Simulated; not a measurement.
# Bands of SrGaSiH along high-symmetry lines

SrGaSiH (space group P3m1, No. 156), with a = 4.109 Å and c = 4.768 Å. These bands were computed with LDA (a plane-wave cutoff of 420 eV and 12 × 12 × 8 k-points). Dots are the computed points. Zero is the top of the valence band.

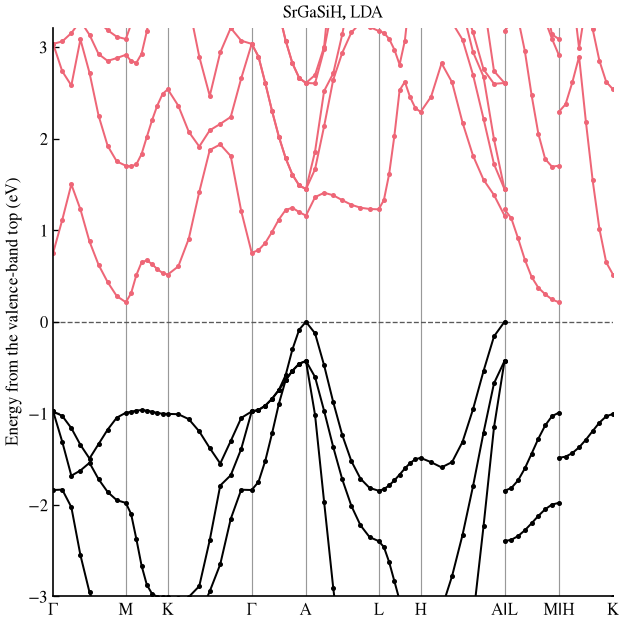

On the lines shown, the highest filled state is at A, the lowest empty one at M. The gap between them is 0.21 eV and indirect; the smallest vertical gap is 1.16 eV, at A. LDA as a rule gives too small a gap, so the measured one is probably larger.

Run times and hardware (LDA, SrGaSiH, 4 atoms, k-mesh 12×12×8, cutoff 420 eV), all on 2 threads of Intel Xeon 6975P-C (Granite Rapids), shared host:

| run | dense mesh | wall time |
| --- | --- | --- |
| cell relaxation | – | 18 s |
| SCF, dense-mesh levels and bands, from a saved state | 12×12×8 | 8.6 s |
